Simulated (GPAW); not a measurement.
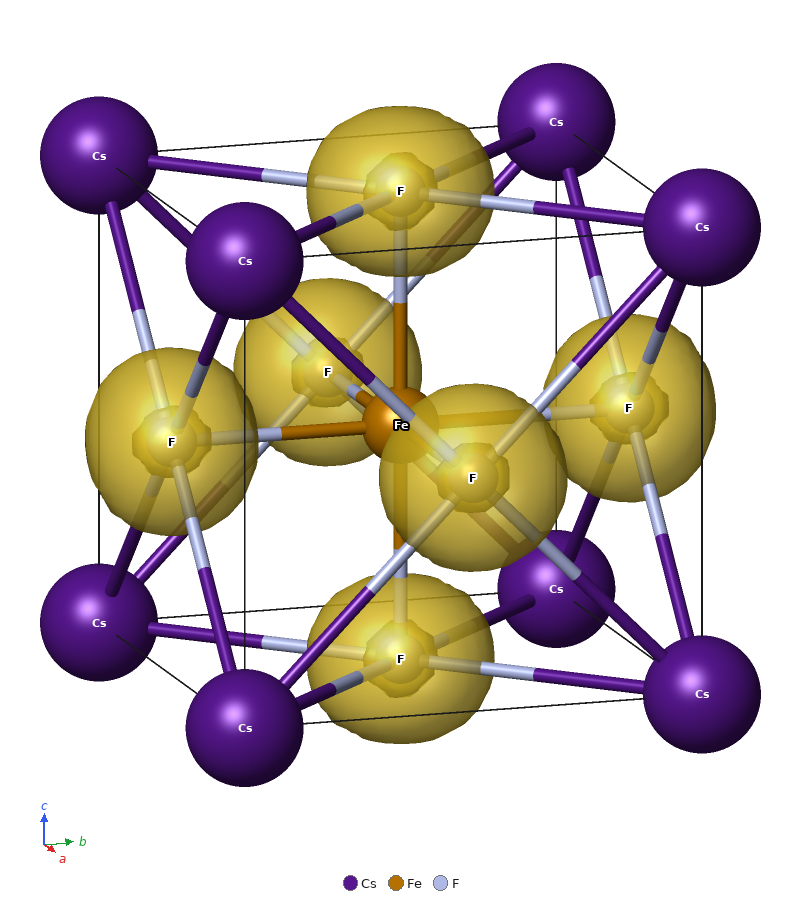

*CsFeF$_{3}$. Isosurface of the ELF at 0.7 (yellow), seen slightly off an axis. Only the valence region is drawn (cores and ρ < 0.01 e/Å³ removed). Sticks mark near contacts.*

Space group Pm-3m; a structure from a database of computed crystals, not necessarily the ambient phase; computed pressure about −5 GPa in this cell; spin-polarised.

Method: GPAW, GPAW Kohn-Sham DFT of a periodic cell, PBEsol, PAW data sets made by gpaw-setup for the functional.

```
Cs Fe F
1.0
     4.31177    0.00000    0.00000
     0.00000    4.31177    0.00000
     0.00000    0.00000    4.31177
Cs Fe F
1 1 3
Direct
  0.00000 0.00000 0.00000
  0.50000 0.50000 0.50000
  0.50000 0.00000 0.50000
  0.50000 0.50000 0.00000
  0.00000 0.50000 0.50000
```

Q: Describe the localisation domains.

A: The surface consists of three regions wrapped around F (the valence shell of each), counted in one cell of 5 atoms. Regions shared between cells count once. Profiles from the grid: Fe–F (2.16 Å): the ELF peaks at about 0.85 in the valence shell of F, 0.6 Å from its nucleus, and is about 0.10 at the midpoint: no localised pair shows between them. Cs–F (3.05 Å): the ELF is about 0.10 at the midpoint: an ionic contact with no shared pair.

Timing: the PBEsol single point behind this (5 atoms in its input) took 2.1 min of wall time on one thread of Arm Neoverse V1. The host was shared, so the time is rough.
